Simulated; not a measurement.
**AlN (F-43m): B_N, q = −2**

Aim: the structure, spin and electronic states of B_N in AlN (F-43m) with charge −2. The model is a cell of 54 host atoms with 1 N taken out and 1 B put in.

Main program and level: unnamed code; plane-wave PAW DFT, r2SCAN; relaxation and single points of a defect supercell at fixed charge in a uniform background.

## Step 1: Starting point

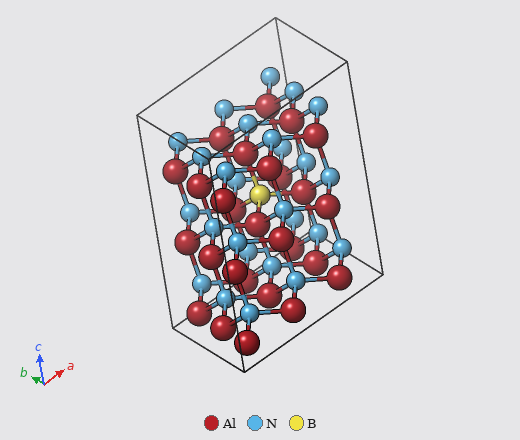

The starting structure, seen slightly off an axis (aluminium red, nitrogen blue, boron yellow).

The cell holds 54 atoms: 27 Al, 26 N and 1 B. Its edges and angles: a = 9.269 Å, b = 9.269 Å, c = 9.269 Å, α = 60.0°, β = 60.0°, γ = 60.0°. It derives from AlN (space group F-43m). Nearest the centre at fractional (0.417, 0.417, 0.417): B28 at 0.00 Å, Al29 at 1.89 Å, Al45 at 1.89 Å, Al33 at 1.89 Å, Al27 at 1.89 Å, N30 at 3.09 Å, N24 at 3.09 Å, N12 at 3.09 Å. The cell carries charge −2.

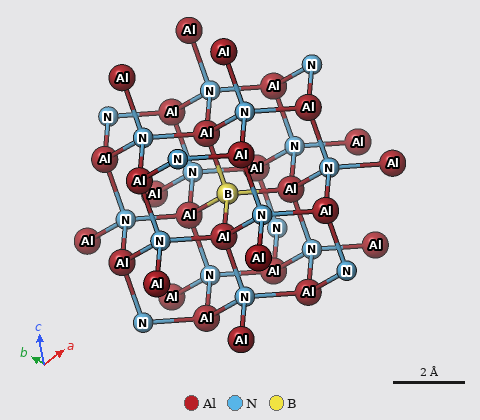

The atoms within 5 Å of the centre.

Coordinates:

```xyz
54
Lattice="0.0000 6.5542 6.5542 6.5542 0.0000 6.5542 6.5542 6.5542 0.0000" Properties=species:S:1:pos:R:3 pbc="T T T"
Al    0.0000    0.0000    0.0000
N     1.0924    1.0924    1.0924
Al    2.1847    2.1847    0.0000
N     3.2771    3.2771    1.0924
Al    4.3695    4.3695    0.0000
N     5.4618    5.4618    1.0924
Al    2.1847    0.0000    2.1847
N     3.2771    1.0924    3.2771
Al    4.3695    2.1847    2.1847
N     5.4618    3.2771    3.2771
Al    6.5542    4.3695    2.1847
N     7.6466    5.4618    3.2771
Al    4.3695    0.0000    4.3695
N     5.4618    1.0924    5.4618
Al    6.5542    2.1847    4.3695
N     7.6466    3.2771    5.4618
Al    8.7389    4.3695    4.3695
N     9.8313    5.4618    5.4618
Al    0.0000    2.1847    2.1847
N     1.0924    3.2771    3.2771
Al    2.1847    4.3695    2.1847
N     3.2771    5.4618    3.2771
Al    4.3695    6.5542    2.1847
N     5.4618    7.6466    3.2771
Al    2.1847    2.1847    4.3695
N     3.2771    3.2771    5.4618
Al    4.3695    4.3695    4.3695
B     5.4618    5.4618    5.4618
Al    6.5542    6.5542    4.3695
N     7.6466    7.6466    5.4618
Al    4.3695    2.1847    6.5542
N     5.4618    3.2771    7.6466
Al    6.5542    4.3695    6.5542
N     7.6466    5.4618    7.6466
Al    8.7389    6.5542    6.5542
N     9.8313    7.6466    7.6466
Al    0.0000    4.3695    4.3695
N     1.0924    5.4618    5.4618
Al    2.1847    6.5542    4.3695
N     3.2771    7.6466    5.4618
Al    4.3695    8.7389    4.3695
N     5.4618    9.8313    5.4618
Al    2.1847    4.3695    6.5542
N     3.2771    5.4618    7.6466
Al    4.3695    6.5542    6.5542
N     5.4618    7.6466    7.6466
Al    6.5542    8.7389    6.5542
N     7.6466    9.8313    7.6466
Al    4.3695    4.3695    8.7389
N     5.4618    5.4618    9.8313
Al    6.5542    6.5542    8.7389
N     7.6466    7.6466    9.8313
Al    8.7389    8.7389    8.7389
N     9.8313    9.8313    9.8313
```

Screening for the image-charge correction: ε∞ = 4.64, ε0 = 8.51, computed on the host (DFPT, PBEsol, on the r2SCAN cell), and a cell off the functional's own equilibrium shifts the ionic part.

The cell's shortest repeat is 9.3 Å.

## Step 2: Geometry, r2SCAN

Each atom starts 0.05 Å or so off its site in a random direction: a symmetric start keeps its symmetry, and would miss off-centre moves and Jahn–Teller distortions. Forces are taken at one point at (¼, ¼, ¼). The cell holds 2 electrons more than the neutral one, with a uniform background that keeps it neutral on the whole.

File qm2.relax/input.yaml:

```yaml
crystal:
  lattice:
    - [0.0, 6.55418986, 6.55418986]
    - [6.55418986, 0.0, 6.55418986]
    - [6.55418986, 6.55418986, 0.0]
  atoms:
    - { symbol: Al, position: [0.0, 0.0, 0.0] }
    - { symbol: "N", position: [0.08333333, 0.08333333, 0.08333333] }
    - { symbol: Al, position: [0.0, 0.0, 0.33333333] }
    - { symbol: "N", position: [0.08333333, 0.08333333, 0.41666667] }
    - { symbol: Al, position: [0.0, 0.0, 0.66666667] }
    - { symbol: "N", position: [0.08333333, 0.08333333, 0.75] }
    - { symbol: Al, position: [0.0, 0.33333333, 0.0] }
    - { symbol: "N", position: [0.08333333, 0.41666667, 0.08333333] }
    - { symbol: Al, position: [0.0, 0.33333333, 0.33333333] }
    - { symbol: "N", position: [0.08333333, 0.41666667, 0.41666667] }
    - { symbol: Al, position: [0.0, 0.33333333, 0.66666667] }
    - { symbol: "N", position: [0.08333333, 0.41666667, 0.75] }
    - { symbol: Al, position: [0.0, 0.66666667, 0.0] }
    - { symbol: "N", position: [0.08333333, 0.75, 0.08333333] }
    - { symbol: Al, position: [0.0, 0.66666667, 0.33333333] }
    - { symbol: "N", position: [0.08333333, 0.75, 0.41666667] }
    - { symbol: Al, position: [0.0, 0.66666667, 0.66666667] }
    - { symbol: "N", position: [0.08333333, 0.75, 0.75] }
    - { symbol: Al, position: [0.33333333, 0.0, 0.0] }
    - { symbol: "N", position: [0.41666667, 0.08333333, 0.08333333] }
    - { symbol: Al, position: [0.33333333, 0.0, 0.33333333] }
    - { symbol: "N", position: [0.41666667, 0.08333333, 0.41666667] }
    - { symbol: Al, position: [0.33333333, 0.0, 0.66666667] }
    - { symbol: "N", position: [0.41666667, 0.08333333, 0.75] }
    - { symbol: Al, position: [0.33333333, 0.33333333, 0.0] }
    - { symbol: "N", position: [0.41666667, 0.41666667, 0.08333333] }
    - { symbol: Al, position: [0.33333333, 0.33333333, 0.33333333] }
    - { symbol: B, position: [0.41666667, 0.41666667, 0.41666667] }
    - { symbol: Al, position: [0.33333333, 0.33333333, 0.66666667] }
    - { symbol: "N", position: [0.41666667, 0.41666667, 0.75] }
    - { symbol: Al, position: [0.33333333, 0.66666667, 0.0] }
    - { symbol: "N", position: [0.41666667, 0.75, 0.08333333] }
    - { symbol: Al, position: [0.33333333, 0.66666667, 0.33333333] }
    - { symbol: "N", position: [0.41666667, 0.75, 0.41666667] }
    - { symbol: Al, position: [0.33333333, 0.66666667, 0.66666667] }
    - { symbol: "N", position: [0.41666667, 0.75, 0.75] }
    - { symbol: Al, position: [0.66666667, 0.0, 0.0] }
    - { symbol: "N", position: [0.75, 0.08333333, 0.08333333] }
    - { symbol: Al, position: [0.66666667, 0.0, 0.33333333] }
    - { symbol: "N", position: [0.75, 0.08333333, 0.41666667] }
    - { symbol: Al, position: [0.66666667, 0.0, 0.66666667] }
    - { symbol: "N", position: [0.75, 0.08333333, 0.75] }
    - { symbol: Al, position: [0.66666667, 0.33333333, 0.0] }
    - { symbol: "N", position: [0.75, 0.41666667, 0.08333333] }
    - { symbol: Al, position: [0.66666667, 0.33333333, 0.33333333] }
    - { symbol: "N", position: [0.75, 0.41666667, 0.41666667] }
    - { symbol: Al, position: [0.66666667, 0.33333333, 0.66666667] }
    - { symbol: "N", position: [0.75, 0.41666667, 0.75] }
    - { symbol: Al, position: [0.66666667, 0.66666667, 0.0] }
    - { symbol: "N", position: [0.75, 0.75, 0.08333333] }
    - { symbol: Al, position: [0.66666667, 0.66666667, 0.33333333] }
    - { symbol: "N", position: [0.75, 0.75, 0.41666667] }
    - { symbol: Al, position: [0.66666667, 0.66666667, 0.66666667] }
    - { symbol: "N", position: [0.75, 0.75, 0.75] }
  host:
    repeats: [3, 3, 3]
    atoms:
      - { symbol: Al, position: [0.0, 0.0, 0.0] }
      - { symbol: "N", position: [0.25, 0.25, 0.25] }
total_charge: -2
basis:
  ecutwfc: 500
  xc_grid: 2
hamiltonian:
  xc: r2scan
  pseudopotentials: { kind: paw, paw: { folder: soft_1 } }
kpoints:
  mp_grid: { grid: [1, 1, 1], shift: [0.25, 0.25, 0.25] }
scf:
  occupations: { method: fixed }
  max_iter: 80
output:
  forces: true
  charged_corrections:
    epsilon: 4.64
    static_epsilon: 8.51
    defect_position: [0.416667, 0.416667, 0.416667]
relax:
  f_tol: 0.02
  max_steps: 80
  random_displacement: { amplitude: 0.05, seed: 5333 }
checkpoint:
  write: "../qm2.relax.run"
  compress: false
  write_wavefunctions: true
  write_every: 100000
```

Run with:

```sh
> dft run input.yaml --threads 4 --pin off --max-ram 7536MiB --backend cpu --events-out ev --progress --plain --runs-dir out
```

Numbers of over 12 decimals in the logs are rounded to 6 here.

The program printed:

```text
[... repeated set-up lines and file paths are left out, and long positions are rounded to six places ...]
Engine: dft, aarch64-unknown-linux-gnu
Pseudopotentials: kind: paw
Pseudopotential: Al, paw, valence charge 3, recommended cutoff 500 eV (meta_gga), soft_1/Al.paw
Pseudopotential: N, paw, valence charge 5, recommended cutoff 500 eV (meta_gga), soft_1/N.paw
Pseudopotential: B, paw, valence charge 3, recommended cutoff 500 eV (meta_gga), soft_1/B.paw
Functional definition: r2SCAN
  parameter k0 = 0.174
  parameter k1 = 0.065
  parameter a1 = 4.9479
  exchange = r2scan_x(k0 = k0, k1 = k1, a1 = a1)
  correlation = r2scan_c
Crystal: 54 atoms, lattice volume = 563.102 Å³
Basis set: ecut = 500 eV, 14331 PW (Γ), exchange–correlation on 144×144×144 points (8 copies of the dense FFT grid, shifted against one another)
Bands: 162, of which v1, the nominal top of the filled ones, is band 108 counted from 1 (107 counted from 0)
Symmetry: 1 space group operations
k-points: 1
Non-local potential: Al, projectors of the file, l = 0: 2, l = 1: 2, l = 2: 1
Non-local potential: N, projectors of the file, l = 0: 2, l = 1: 2, l = 2: 1
Non-local potential: B, projectors of the file, l = 0: 2, l = 1: 2, l = 2: 1
PAW form: soft (Blöchl's): semilocal exchange-correlation on the pseudo side does not see the compensation charge
PAW frozen core: Al, regenerated for the run's functional (the file was generated under x = pbe(κ = 0.804, μ = 0.219515), c = pbe(β = 0.066725))
PAW frozen core: N, regenerated for the run's functional (the file was generated under x = pbe(κ = 0.804, μ = 0.219515), c = pbe(β = 0.066725))
PAW frozen core: B, regenerated for the run's functional (the file was generated under x = pbe(κ = 0.804, μ = 0.219515), c = pbe(β = 0.066725))
PAW one-centre angular grid: Al, 302 points (default); XC on 160 Gauss nodes
PAW one-centre angular grid: N, 302 points (default); XC on 160 Gauss nodes
PAW one-centre angular grid: B, 302 points (default); XC on 223 of its mesh's 2233 points in the sphere
Initial density: superposition of atomic densities (chi_scale 0.1, normalization cell, long waves kept (reshape's long-wave potential 0.26 eV rms))
Initial wavefunctions: pseudopotential atomic-orbital guess
Functional: x = r2scan, c = r2scan; τ floored in thin density (d = 2e-4 eV/Å³)
SCF iter   1: F=—  HF=-24838.978195 eV  |F-HF|=—  |Δ(HF+E_count)|=         —  Δρ=1.28e-1  dr2=1.31e2  dr2_τ=1.40e1  ethr=3.10e-3  ⟨swp⟩=5.0  Hψ=536  notcnv=0  defer=51
preconditioner: auto → Resta (q_TF=auto, 2.326 Å⁻¹)  ε∞=3.3  [insulator: Δε(μ)=5.844 eV  Ē_g=15.067 eV  n_scr=112 (ndim 8)  ℏωp=23.0 eV  f_vac=0.000  ε∞_Penn≈3.3]
SCF iter   2: F=—  HF=-24807.726467 eV  |F-HF|=—  |Δ(HF+E_count)|=    3.13e1  Δρ=4.76e-2  dr2=1.34e1  dr2_τ=2.18e0  ethr=3.10e-3  ⟨swp⟩=3.0  Hψ=289  notcnv=0  defer=51
SCF iter   3: F=—  HF=-24808.853909 eV  |F-HF|=—  |Δ(HF+E_count)|=    1.13e0  Δρ=2.14e-2  dr2=1.89e0  dr2_τ=1.37e-1  ethr=3.10e-3  ⟨swp⟩=2.0  Hψ=218  notcnv=0  defer=50
SCF iter   4: F=—  HF=-24809.049830 eV  |F-HF|=—  |Δ(HF+E_count)|=   1.96e-1  Δρ=4.77e-3  dr2=8.43e-2  dr2_τ=1.64e-2  ethr=8.76e-4  ⟨swp⟩=3.0  Hψ=269  notcnv=0  defer=51
SCF iter   5: F=—  HF=-24809.065872 eV  |F-HF|=—  |Δ(HF+E_count)|=   1.60e-2  Δρ=7.50e-4  dr2=2.36e-3  dr2_τ=2.20e-4  ethr=3.90e-5  ⟨swp⟩=2.0  Hψ=196  notcnv=0  defer=52
SCF iter   6: F=—  HF=-24809.066854 eV  |F-HF|=—  |Δ(HF+E_count)|=   9.82e-4  Δρ=3.31e-4  dr2=5.93e-4  dr2_τ=8.52e-5  ethr=1.09e-6  ⟨swp⟩=2.0  Hψ=247  notcnv=0  defer=52
SCF iter   7: F=—  HF=-24809.066774 eV  |F-HF|=—  |Δ(HF+E_count)|=   8.05e-5  Δρ=7.36e-5  dr2=2.84e-5  dr2_τ=3.85e-6  ethr=2.75e-7  ⟨swp⟩=2.0  Hψ=219  notcnv=0  defer=52
SCF iter   8: F=-24809.066778 eV  HF=-24809.066778 eV  |F-HF|=6.52e-8  |Δ(HF+E_count)|=   4.57e-6  Δρ=1.60e-5  dr2=1.30e-6  dr2_τ=1.61e-7  ethr=4.63e-9  ⟨swp⟩=4.0  Hψ=428  notcnv=0
SCF 1 converged in 8 iterations: F = -24809.066778 eV  dr2 = 1.30e-6
  greatest PAW one-centre occupation: 0.800 electrons in one spin orbital (limit 2), on the N atom at site 39 (counted from 0), in its partial waves of l = 0
relax step   1: F+E_penalty+E_count = -24809.06677836 eV  Δ(F+E_penalty+E_count) = +0.000e0 eV  max|allowed force component| = 2.350e0 eV/Å  Δτ_max = 0.0000 Å  (8 SCF iters, dr2 threshold 1.00e-5 eV, accepted)
[... the SCF cycles and remarks between the steps are left out from here to the last step ...]
relax step   2: F+E_penalty+E_count = -24810.59661867 eV  Δ(F+E_penalty+E_count) = -1.530e0 eV  max|allowed force component| = 1.182e0 eV/Å  Δτ_max = 0.0751 Å  (6 SCF iters, dr2 threshold 1.00e-4 eV, accepted)
relax step   3: F+E_penalty+E_count = -24811.09444849 eV  Δ(F+E_penalty+E_count) = -4.978e-1 eV  max|allowed force component| = 8.682e-2 eV/Å  Δτ_max = 0.0482 Å  (5 SCF iters, dr2 threshold 8.73e-5 eV, accepted)
relax step   4: F+E_penalty+E_count = -24811.07989872 eV  Δ(F+E_penalty+E_count) = +1.455e-2 eV  max|allowed force component| = 1.358e-1 eV/Å  Δτ_max = 0.0129 Å  (6 SCF iters, dr2 threshold 4.71e-7 eV, rejected (line search))
relax step   5: F+E_penalty+E_count = -24811.09673908 eV  Δ(F+E_penalty+E_count) = -2.291e-3 eV  max|allowed force component| = 4.005e-2 eV/Å  Δτ_max = 0.0063 Å  (6 SCF iters, accepted)
SCF iter   1: F=—  HF=-24811.098162 eV  |F-HF|=—  |Δ(HF+E_count)|=         —  Δρ=3.95e-4  dr2=1.44e-3  dr2_τ=2.06e-3  ethr=4.63e-6  ⟨swp⟩=4.0  Hψ=318  notcnv=0  defer=51
SCF iter   2: F=—  HF=-24811.097837 eV  |F-HF|=—  |Δ(HF+E_count)|=   3.26e-4  Δρ=2.18e-4  dr2=3.31e-4  dr2_τ=3.89e-6  ethr=6.67e-7  ⟨swp⟩=2.0  Hψ=173  notcnv=0  defer=50
SCF iter   3: F=—  HF=-24811.097764 eV  |F-HF|=—  |Δ(HF+E_count)|=   7.27e-5  Δρ=4.37e-5  dr2=7.19e-6  dr2_τ=1.01e-6  ethr=1.53e-7  ⟨swp⟩=2.0  Hψ=197  notcnv=0  defer=47
SCF iter   4: F=—  HF=-24811.097546 eV  |F-HF|=—  |Δ(HF+E_count)|=   2.18e-4  Δρ=1.59e-5  dr2=1.20e-6  dr2_τ=1.91e-7  ethr=3.33e-9  ⟨swp⟩=2.0  Hψ=218  notcnv=0  defer=47
SCF iter   5: F=—  HF=-24811.097546 eV  |F-HF|=—  |Δ(HF+E_count)|=   1.26e-7  Δρ=4.77e-6  dr2=1.10e-7  dr2_τ=1.84e-8  ethr=5.57e-10  ⟨swp⟩=2.0  Hψ=222  notcnv=0  defer=47
SCF iter   6: F=-24811.097546 eV  HF=-24811.097546 eV  |F-HF|=2.35e-9  |Δ(HF+E_count)|=   2.08e-8  Δρ=9.07e-7  dr2=3.55e-9  dr2_τ=2.65e-10  ethr=4.63e-11  ⟨swp⟩=4.0  Hψ=383  notcnv=0
SCF 6 converged in 6 iterations: F = -24811.097546 eV  dr2 = 3.55e-9
relax step   6: F+E_penalty+E_count = -24811.09754611 eV  Δ(F+E_penalty+E_count) = -8.070e-4 eV  max|allowed force component| = 1.072e-2 eV/Å  Δτ_max = 0.0079 Å  (6 SCF iters, accepted)
NSCF: frozen V_eff on 1 k-points
the band table was solved once a step of the walk had ended and its energy, with any forces and stress, was formed, with the checks that follow a solve (958 applications of the Hamiltonian). They found nothing against the state; [...]
iter 1 solved again at ethr=1.67e-12 eV; its pass at ethr=3.10e-3 eV (dr2=3.60e-9 eV) is discarded
SCF iter   1: F=—  HF=-24811.097546 eV  |F-HF|=—  |Δ(HF+E_count)|=         —  Δρ=9.07e-7  dr2=3.55e-9  dr2_τ=2.65e-10  ethr=1.67e-12  ⟨swp⟩=2.0  Hψ=559  notcnv=0
SCF iter   2: F=-24811.097546 eV  HF=-24811.097546 eV  |F-HF|=1.20e-9  |Δ(HF+E_count)|=   1.90e-9  Δρ=5.29e-7  dr2=1.17e-9  dr2_τ=4.45e-11  ethr=1.64e-12  ⟨swp⟩=2.0  Hψ=274  notcnv=0
SCF 7 converged in 2 iterations: F = -24811.097546 eV  dr2 = 1.17e-9
NSCF: frozen V_eff on 1 k-points
the band table was solved once a step of the walk had ended and its energy, with any forces and stress, was formed, with the checks that follow a solve (630 applications of the Hamiltonian). They found nothing against the state; [...]
SCF converged after 2 iterations
Free energy (F): -24811.097546 eV
Harris-Foulkes:  -24811.097546 eV  (|F-HF|=1.20e-9)
Internal energy: -24811.097546 eV  (E = F + TS)
E sigma→0 (E₀):  -24811.097546 eV
Fermi energy:    9.309948 eV
--- Per-component energies (eV) ---
  E_band       = 339.745672
  E_kinetic    = 4227.944745
  E_local      = -5553.767743  (includes V_loc(G=0)·N_el)
  E_nonlocal   = 1157.822738
  E_hartree    = 2081.034811
  E_xc         = -2594.707591
  E_vxc        = -3170.570315  (∫ρ·V_xc dr)
  E_paw        = -16289.621814  (= ΣΔE_a)
  E_vpaw       = -651.611362  (= ΣTr[D̂ρ^β])
  E_aug_tail   = -0.000161  (compensation charges beyond the density's cutoff)
  E_vtau       = 167.858180  (kinetic-family band-sum trace: ∫τ·v_τ [+ j·A + Jᵃ·Aᵃ] dr)
  E_ewald      = -7837.392484
  E_core_change = -2.410046  (= ΣΔE_core)
  E_smearing   = -0.000000  (= −TS)
  E_closure    = 0.000000  (closes the sum)
  E_deformation_potential = -34.489174  (in the stress; not in F)
  Σ components = -24811.097546   (vs F -24811.097546, Δ=0.00e0)
--- Forces (eV/Å), atoms counted from 1 ---
  atom   1  Al     0.00214578     0.00002373    -0.00086894
  atom   2  N     -0.00243769     0.00191549    -0.00491943
  [... 9 atoms left out ...]
  atom  12  N     -0.00431161    -0.00340509    -0.00330833
  [... 3 atoms left out ...]
  atom  16  N     -0.00338425    -0.00337187    -0.00888992
  [... 10 atoms left out ...]
  atom  27  Al     0.00665024     0.00769314     0.00582372
  atom  28  B      0.01058003     0.00665537     0.00755297
  atom  29  Al    -0.00238861    -0.00250613    -0.00045359
  atom  30  N      0.00248575     0.00721534    -0.00127484
  [... 2 atoms left out ...]
  atom  33  Al     0.00236898     0.00295731     0.00076522
  atom  34  N      0.00049559    -0.00147188    -0.00039323
  [... 10 atoms left out ...]
  atom  45  Al    -0.00308140    -0.00356521    -0.00055494
  atom  46  N     -0.00370340     0.00740858     0.00300253
  [... 8 atoms left out ...]
  max |Σ_I F_I| component: 7.20e-3 eV/Å
--- Charged-cell corrections in eV (Makov–Payne, q = -2.000 e, ε = 8.510) ---
  F (periodic)     = -24811.097546  (uncorrected; the corrections below are reported, never added to it)
  E_corr1          = +1.183667  (monopole, q²α_M/2εL)
  F Makov-Payne    = -24809.913879  (F + E_corr1; no measured alignment; for a localised charge, not one spread in a band: unchecked)
  no potential alignment in this run, which stands beside a crystal: run the host's input off dft write-host-input, and read the two finished runs by dft place-levels (neither reads a slab, a wire or a sheet, whose cell leaves a vacuum)
--- Band table (eV) ---
  k-point 0: bands = ["-9.0224", "-8.2832", "-7.8892", "-7.8890", [... 154 left out ...] "18.0124", "18.3587", "18.6791", "18.6797"]
--- Relaxed structure (6 steps of the walk, 5 accepted, 0 SCFs on fresh bases) ---
  F+E_penalty+E_count = -24811.09754611 eV   max|allowed force component| = 1.072e-2 eV/Å
  atoms:
    - { symbol: Al, position: [-0.000657, 0.000430, -0.000199] }
    - { symbol: N, position: [0.082806, 0.083885, 0.083268] }
    [... 9 atoms left out ...]
    - { symbol: N, position: [0.076843, 0.416543, 0.756515] }
    [... 3 atoms left out ...]
    - { symbol: N, position: [0.076921, 0.757044, 0.415915] }
    [... 10 atoms left out ...]
    - { symbol: Al, position: [0.332105, 0.333161, 0.332570] }
    - { symbol: B, position: [0.416308, 0.417169, 0.416778] }
    - { symbol: Al, position: [0.331454, 0.332508, 0.668530] }
    - { symbol: N, position: [0.415418, 0.416536, 0.756283] }
    [... 2 atoms left out ...]
    - { symbol: Al, position: [0.331503, 0.668941, 0.331964] }
    - { symbol: N, position: [0.415469, 0.756837, 0.415919] }
    [... 10 atoms left out ...]
    - { symbol: Al, position: [0.668044, 0.332492, 0.331945] }
    - { symbol: N, position: [0.755813, 0.416530, 0.415879] }
    [... 8 atoms left out ...]
```

It took 55 s on 4 threads of Arm Neoverse V1, shared host; peak memory 1.2 GiB.

Step by step:

```tsv
step	energy less that of the first step (eV)	largest force component (eV/Å)
1	0.0000	2.3504
2	-1.5298	1.1817
3	-2.0277	0.0868
4	-2.0131	0.1358
5	-2.0300	0.0400
6	-2.0308	0.0107
```

Relaxation step 4 was tried and not accepted.

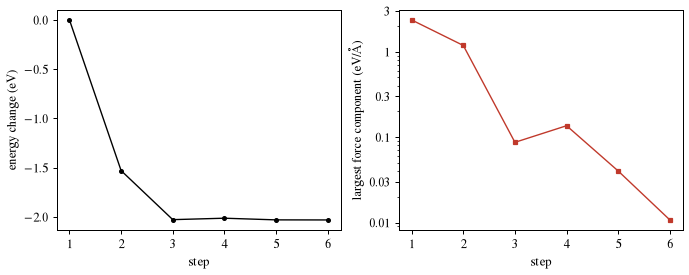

Energy and largest force along the relaxation.

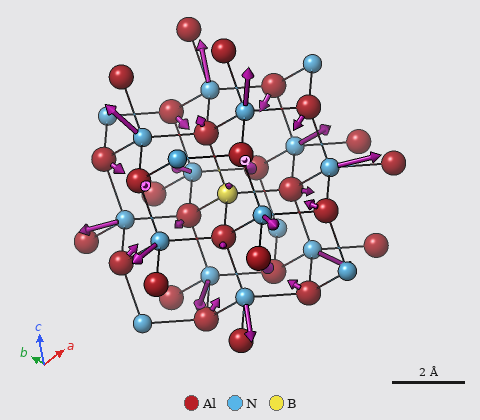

Displacements in the relaxation from the typed sites near the centre, exaggerated, the mean shift taken out; the longest in the cell stands for 0.06 Å.

The atoms that moved most (Å, from the sites as typed, ahead of the random displacement, the mean shift of all atoms taken out):

```tsv
atom	dx	dy	dz	length
N24	0.008	0.043	-0.040	0.059
N40	-0.040	0.043	0.008	0.059
N12	0.043	0.008	-0.040	0.059
N44	-0.040	0.008	0.042	0.058
N30	0.041	0.041	-0.005	0.058
N16	0.042	-0.039	0.008	0.058
N46	-0.005	0.041	0.041	0.058
N32	0.008	-0.039	0.042	0.058
```

The largest force component ends at 0.0107 eV/Å, within the tolerance of 0.02 eV/Å. The energy fell by 2.03 eV, counted from the randomly displaced start.

Neighbours of B28 at the end:

```tsv
atom	distance (Å)
Al45	1.905
Al29	1.905
Al33	1.905
Al27	1.910
N46	3.140
N30	3.140
N34	3.141
N24	3.147
N40	3.147
N44	3.148
N12	3.148
N32	3.148
N16	3.148
N22	3.149
N26	3.150
N10	3.150
```

(Part 1 of 2 ends here.)

[Logs are printed without paths, hosts, clocks, repeated set-up lines and the standing remarks that a program may print on its own settings, such as how far it seeks lower states.]

[Hosts, paths, dates, database ids (printed as entryN), source tags and the programs' standing remarks are cut or masked in the printed files.]

[A defect's name tells the site on which it was built; relaxed atoms can leave that site.]

[For some hosts the program warned that the k-mesh of the response run may be too coarse for force constants and the static dielectric constant; such warnings are not shown here.]
